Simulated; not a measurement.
# HfH2F2: one candidate of a structure search

The task: take a trial cell of HfH2F2 to zero force and stress.

Program: an electronic-structure code. Level of theory: DFT PBE, scalar-relativistic, plane waves, PAW. These are calculated values, not measurements.

## Step 1: The structure to begin with

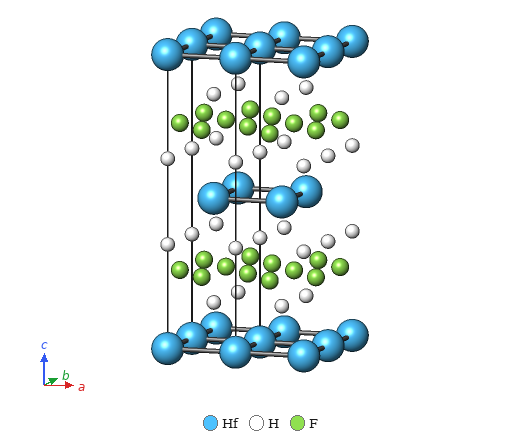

Start, viewed slightly off an axis; hafnium blue, hydrogen white, fluorine green. 2×2×1 cells are drawn. Atoms on the faces are drawn again on the opposite ones. The cell drawn here is the conventional one.

As a file:

```
CELL_PARAMETERS angstrom
-1.47822 1.47822 6.08580
1.47822 -1.47822 6.08580
1.47822 1.47822 -6.08580
ATOMIC_POSITIONS crystal
Hf 0.00000 0.00000 0.00000
H 0.64578 0.64578 0.00000
H 0.35422 0.35422 0.00000
F 0.75000 0.25000 0.50000
F 0.25000 0.75000 0.50000
```

A structure generator made this guess: species swapped into a database cell of KFe2As2 (I4/mmm, No. 139), with Hf on the K sites, F on the Fe sites and H on the As sites. Its size is a rough estimate.

## Step 2: Probe: one point on a coarse mesh

Contents of input.yaml:

```yaml
crystal:
  lattice:
    - [-1.47821747, 1.47821747, 6.08580291]
    - [1.47821747, -1.47821747, 6.08580291]
    - [1.47821747, 1.47821747, -6.08580291]
  atoms:
    - { symbol: Hf, position: [0.0, 0.0, 0.0] }
    - { symbol: H, position: [0.6457786, 0.6457786, 0.0] }
    - { symbol: H, position: [0.3542214, 0.3542214, 0.0] }
    - { symbol: F, position: [0.75, 0.25, 0.5] }
    - { symbol: F, position: [0.25, 0.75, 0.5] }
basis:
  ecutwfc: 420
kpoints:
  mp_grid: { grid: [8, 8, 8] }
hamiltonian:
  xc: pbe
scf:
  occupations: { method: gaussian, width: 0.1 }
  lower_state_search: "off"
output:
  forces: true
  stress: true
  eigenvalues: true
```

On the command line:

```
$ dft run input.yaml --threads 1 --pin off --max-ram 2560MiB --backend cpu --events-out ev --progress --plain --runs-dir out
```

Log (excerpt; [...] marks lines left out):

```text
[...]
SCF converged after 8 iterations
Free energy (F): -17362.209410 eV
[...]
E sigma→0 (E₀):  -17362.199578 eV
Entropy (-TS):   -0.019664 eV (-3.933 meV/atom)
Fermi energy:    9.016593 eV
[...]
--- Forces (eV/Å), atoms counted from 1 ---
  atom   1  Hf     0.00000000     0.00000000    -0.00000000
  atom   2  H      0.00000000     0.00000000    -1.36910858
  atom   3  H      0.00000000    -0.00000000     1.36910858
  atom   4  F     -0.00000000     0.00000000     0.00000000
  atom   5  F      0.00000000    -0.00000000     0.00000000
[...]
--- Stress (GPa, compression-positive) ---
        6.409190       0.000000       0.000000
        0.000000       6.409190       0.000000
        0.000000       0.000000     -24.020899
  P = ⅓ Tr σ = -3.7342 GPa (-37.342 kbar)
--- Band table (eV; the first three rows and the last of 59) ---
  k-point 0: bands = ["-53.5975", "-22.4062", "-21.7145", "-21.7145", "-14.1718", "-10.9199", "-3.6194", "-3.5690", "-3.5690", "-3.5519", "-3.5262", "-3.4597", "-3.4597", "2.6199", "3.1784", "4.7149", "4.7149", "7.1025", "7.9310", "8.6439", "8.9062", "8.9062", "9.7120", "12.9729", [...]
[...]
```

It took 5.6 s on 1 thread of Arm Neoverse V1, shared host; peak memory 0.35 GiB.

From the probe: pressure -3.7 GPa, largest force 1.37 eV/Å, gap on this mesh none (metal). A cheap, loose relaxation comes first.

(Continued in part 2 of 3.)
